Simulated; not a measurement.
# Run report: C2H5F3GeO, single-point calculation

System: C2H5F3GeO.
Method: RKS wB97X-V/def2-SVPD.

Some settings of this run were made unusual or wrong on purpose. The geometry comes from this level: PBE0-D4/def2-TZVP.

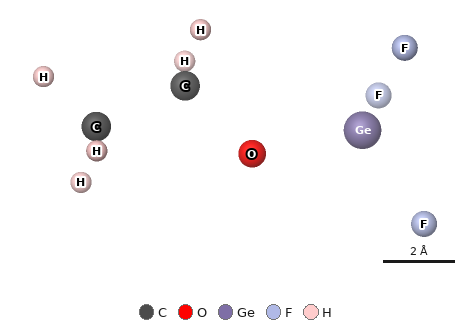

Figure 1. The structure (ball-and-stick view, seen at an oblique angle). Sticks are drawn by distance; a stretched bond gets none, so the picture shows separate pieces.

The input:
```yaml
crystal:
  periodic: [false, false, false]
  atoms:
    - {symbol: C, position_ang: [2.124087, 0.462150, 3.049332]}
    - {symbol: C, position_ang: [-0.049836, 0.664344, 1.227045]}
    - {symbol: O, position_ang: [0.570485, -0.790430, -0.977016]}
    - {symbol: Ge, position_ang: [-1.528011, -0.998707, -3.457984]}
    - {symbol: F, position_ang: [-2.196799, 1.869744, -4.768186]}
    - {symbol: F, position_ang: [-4.363383, -2.259969, -2.584505]}
    - {symbol: F, position_ang: [-0.258088, -2.865881, -5.733892]}
    - {symbol: H, position_ang: [1.715245, 1.550465, 4.755232]}
    - {symbol: H, position_ang: [2.441203, -1.503443, 3.586275]}
    - {symbol: H, position_ang: [3.853729, 1.198129, 2.201330]}
    - {symbol: H, position_ang: [-0.373986, 2.636644, 0.689252]}
    - {symbol: H, position_ang: [-1.789138, -0.067554, 2.077558]}
basis:
  gaussian: {orbitals: def2-SVPD}
hamiltonian: {xc: {name: wB97X-V}}
output: {forces: true}
```

Run on 4 threads of Arm Neoverse V1, 23 GiB of memory available, shared host.

Command:
```bash
dft run in.yaml --threads 4 --pin off --events-out ev --progress --plain --max-ram 11315MiB
```

Log:
```
Functional definition: wB97X-V
  name "wB97X-V"
  cite "Mardirossian & Head-Gordon, Phys. Chem. Chem. Phys. 16, 9904 (2014) doi:10.1039/C3CP54374A"
  cite "Becke, J. Chem. Phys. 107, 8554 (1997) doi:10.1063/1.475007"
  cite "Vydrov & Van Voorhis, J. Chem. Phys. 133, 244103 (2010) doi:10.1063/1.3521275"
  parameter omega = 0.3/bohr
  parameter cx = 0.167
  parameter cx1 = 0.603
  parameter cx2 = 1.194
  parameter css0 = 0.556
  parameter css1 = -0.257
  parameter cos0 = 1.219
  parameter cos1 = -1.850
  parameter b = 6.0
  parameter c = 0.01
  exchange = spin_sum(e_x_unif_sr(omega)*poly(b97_u_x, 1 - cx, cx1, cx2)) + cx*exact_x_sr(omega) + exact_x_lr(omega)
  correlation = spin_sum(e_c_pw_same_spin*poly(b97_u_same, css0, css1))
      + integral(e_c_pw_opposite_spin*poly(b97_u_opposite, cos0, cos1)) + vv10(b, c)
1832 factors; their error is unknown
662 factors; integrals over basis functions are off by at most 2.8e-5 eV
mean field evaluation 1: about -68752.1632 eV, gradient 1.2e2 eV
mean field evaluation 2: about -67003.3418 eV, gradient 4.2e2 eV
mean field evaluation 4: about -68607.3387 eV, gradient 1.8e2 eV
mean field evaluation 8: about -68800.5402 eV, gradient 1.5e1 eV
mean field evaluation 16: about -68801.4209 eV, gradient 3.1e-5 eV
mean field evaluation 32: about -68801.4159 eV, gradient 8.9e-1 eV
mean field -68801.42087063 eV, -2528.4055817178 hartree, gradient 1.1e-7 eV, S^2 0.000000; 6 other end points of the search recorded, 0 dependent functions left out
the calculation of the forces begins
reference -68801.42086680 eV, -2528.4055815768 hartree; 42, 42 occupied and 168, 168 virtual orbitals, 1832 factors
Total energy: -68801.42086680 eV, -2528.4055815768 hartree
Atom 0 at     2.124087     0.462150     3.049332 Å, force     2.431010    -0.416346     1.668148 eV/Å
Atom 1 at    -0.049836     0.664344     1.227045 Å, force    -1.939087     1.770462     1.470531 eV/Å
Atom 2 at     0.570485    -0.790430    -0.977016 Å, force    -0.886867     0.571365     0.228264 eV/Å
Atom 3 at    -1.528011    -0.998707    -3.457984 Å, force    -0.903312    -0.191598    -1.264668 eV/Å
Atom 4 at    -2.196799     1.869744    -4.768186 Å, force     0.479913    -1.716497     0.916786 eV/Å
Atom 5 at    -4.363383    -2.259969    -2.584505 Å, force     1.795282     0.790555    -0.407490 eV/Å
Atom 6 at    -0.258088    -2.865881    -5.733892 Å, force    -0.737617     1.177722     1.499381 eV/Å
Atom 7 at     1.715245     1.550465     4.755232 Å, force     0.399497    -1.807393    -3.118128 eV/Å
Atom 8 at     2.441203    -1.503443     3.586275 Å, force    -0.780156     3.435278    -1.127417 eV/Å
Atom 9 at     3.853729     1.198129     2.201330 Å, force    -3.234378    -1.258623     1.279047 eV/Å
Atom 10 at    -0.373986     2.636644     0.689252 Å, force     0.470445    -3.504099     0.622659 eV/Å
Atom 11 at    -1.789138    -0.067554     2.077558 Å, force     2.905271     1.149174    -1.767113 eV/Å
Dipole moment:     3.097367     1.462643     5.930359 e Å
```

What the run reported:

```csv
quantity,value
outcome,converged
total energy,−68801.4209 eV
SCF solution under orbital rotations,stable
largest force (length of the vector),3.699 eV/Å
dipole moment,32.89 D
wall time,80 s (CPU time 5.1 min)
peak memory,1.3 GiB
```

Diagnosis:

The input was spoiled on purpose: the coordinates are scaled as if typed in the wrong unit. The run converged all the same; its numbers are those of the faulty input and shouldn't be used.
